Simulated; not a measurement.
# Structure of InP

InP (space group F4̄3m, No. 216), with a = 5.960 Å. The picture shows the structure after relaxing cell and atoms with PBE.

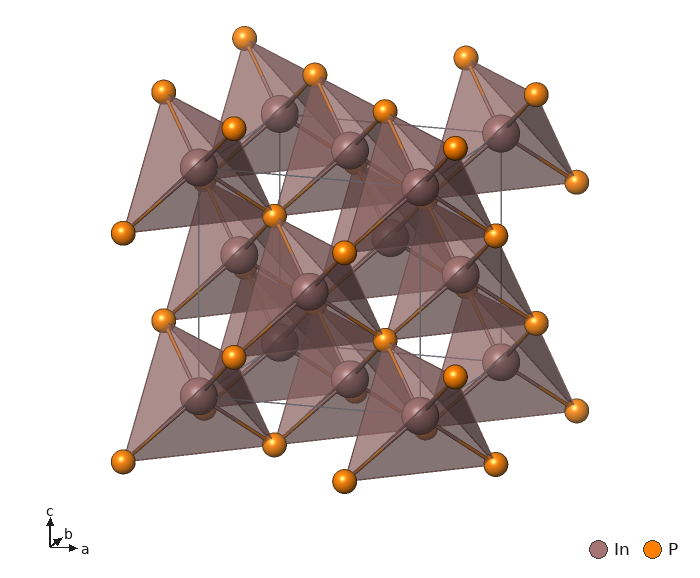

The In atoms sit inside the shaded polyhedra. The frame is the conventional cell. Atoms beyond the cell are drawn where they complete the neighbours of those inside.

Each In has four P neighbours, 2.58 Å away, at the corners of a regular tetrahedron. The InP₄ tetrahedra share corners with one another. Each P is bound to four In. The bonds link all atoms into one three-dimensional net.

The conventional cell holds 4 formula units in 211.7 Å³, which makes a density of 4.57 g/cm³.

Measured cost: 4.3 s on 4 threads of Intel Xeon Platinum 8259CL at 2.50GHz (Skylake/Cascade Lake), shared host (cell relaxation, PBE, InP, 2 atoms, k-mesh 8×8×8, cutoff 420 eV).
